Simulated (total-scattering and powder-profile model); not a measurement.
# How far must one measure? G(r) of NaCr₃O₈ and the range of Q

NaCr₃O₈ (space group C2/m, No. 12), with a = 8.713 Å, b = 5.549 Å, c = 7.028 Å and β = 90.1° (computed by DFT). G(r) was computed from the structure for neutrons, with the data cut at Q = 12 and 35 Å⁻¹.

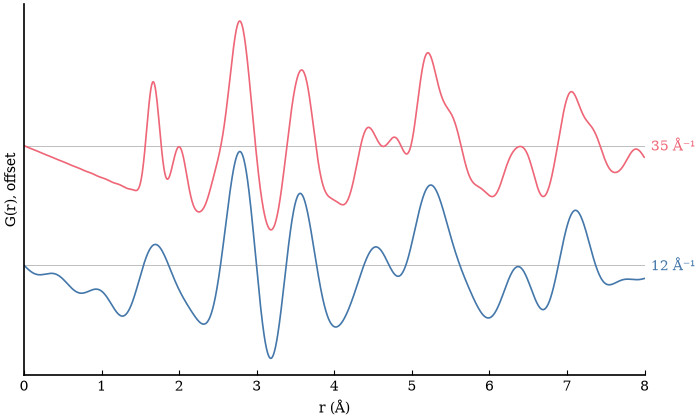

Two distances can be told apart only if they differ by about π/Q_max, which is 0.26 Å at 12 Å⁻¹ and 0.09 Å at 35 Å⁻¹. Thermal motion sets another limit: the pairs at the first distance alone give a peak about 0.15 Å wide, however far the data go. The cut also leaves ripples around every peak, with a period of about 2π/Q_max, 0.52 Å in the lowest curve. They are no distances, though they look like small peaks. The run says nothing on whether this crystal structure is the stable one.
